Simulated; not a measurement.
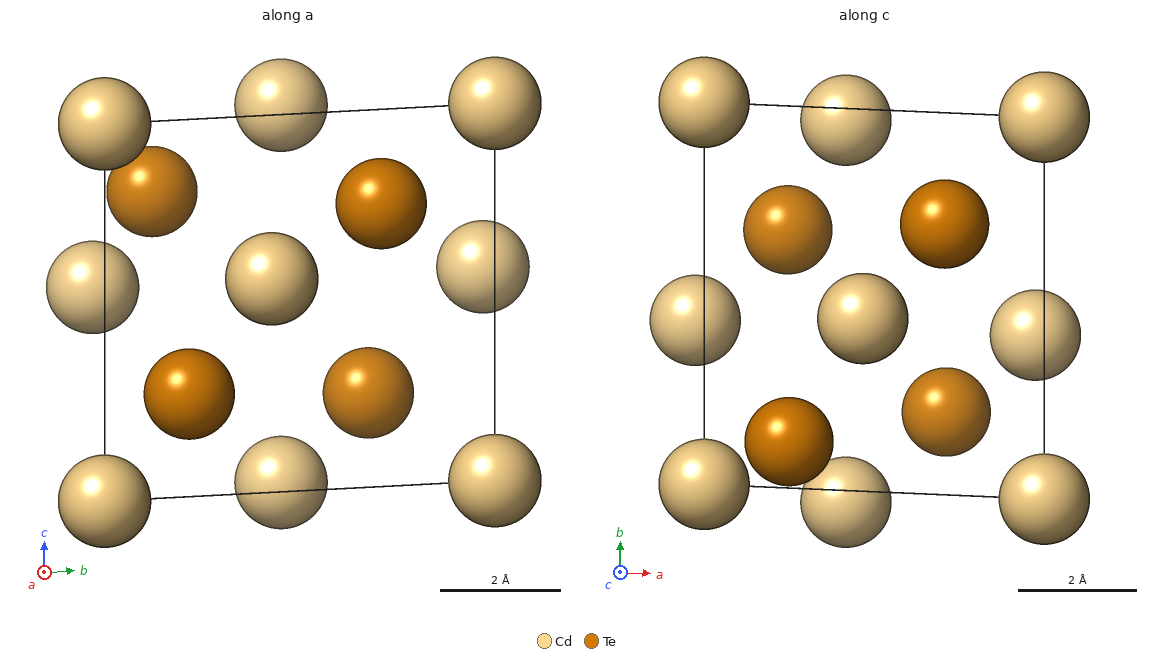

The figure gives a spheres-only picture of the atoms, viewed along the a axis and along the c axis. Atoms at the boundary of the unit cell (the box) are drawn once for each face, edge or corner they touch.

CdTe, a = 5.82 Å, b = 6.54 Å, c = 6.30 Å, α = 86.99°, β = 89.91°, γ = 92.49°.

The calculation used DFT PBE, scalar-relativistic, plane waves, PAW, with plane-wave cutoff 420 eV, the zone sampled with 4×4×4 points, Gaussian smearing of 0.05 eV, no spin polarisation.

**What is the band gap, if any?**

A semiconductor at this level, with a gap of 0.79 eV on the k-mesh (the true edges may lie between mesh points, so the gap can be somewhat smaller).

**How far is the cell from zero pressure?**

The computed pressure is 21.9 GPa (compressed: it would expand). The stress isn't hydrostatic: its largest component is 26.4 GPa.

The model was built from a structure as deposited in the Crystallography Open Database. The cell was then strained or its atoms displaced on purpose. It was run through an electronic-structure code as a DFT input.

At this level of theory the run's own cell isn't at rest (compressed, at 22 GPa and forces up to 22.6 eV/Å), so its distances can differ from those at equilibrium, the more so the softer the solid.

The PBE single point behind this (8 atoms in its input) took 1.7 min of wall time on one thread of Intel Xeon at 2.5 GHz (Skylake/Cascade Lake), with a peak memory of 0.8 GiB. Launch command: `dft run input.yaml --threads 1 --pin off --max-ram 2560MiB --backend cpu --events-out ev --progress --plain --runs-dir out`. The host was shared, so the time is rough. The program was a development build.
